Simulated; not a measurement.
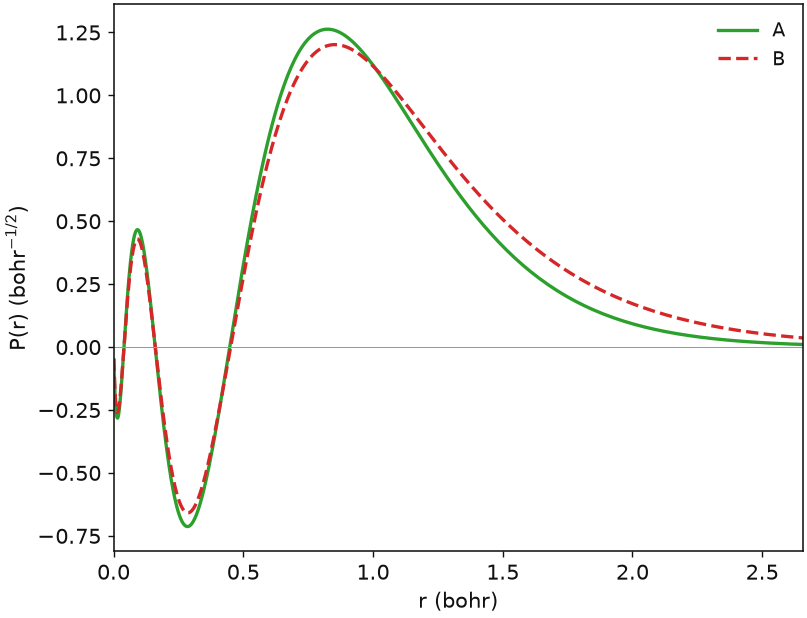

Two charge states of palladium were computed: Pd in [Kr] 4d9 5p1 (high spin); Pd¹⁰⁺ in [Ar] 3d10 4s2 4p5 4d1 (high spin). The calculation used the in-house radial solver at this level: scalar-relativistic Kohn-Sham, r2SCAN, spin-polarised, spherical densities, finite nucleus.

The plot shows P(r) = r R(r) of the 4s down orbital in both runs (large components where relativistic).

Assign A and B.

Answer. A is Pd¹⁰⁺ in [Ar] 3d10 4s2 4p5 4d1 (high spin) (⟨r⟩ = 0.884 bohr, eigenvalue −267.6 eV); B is Pd in [Kr] 4d9 5p1 (high spin) (⟨r⟩ = 0.948 bohr, eigenvalue −92.6 eV). Fewer electrons screen less, so the orbital shrinks.

Time and hardware: of two timed runs behind this, the shorter took 0.17 s of wall time and the longer 0.22 s, on one thread (processor not recorded).
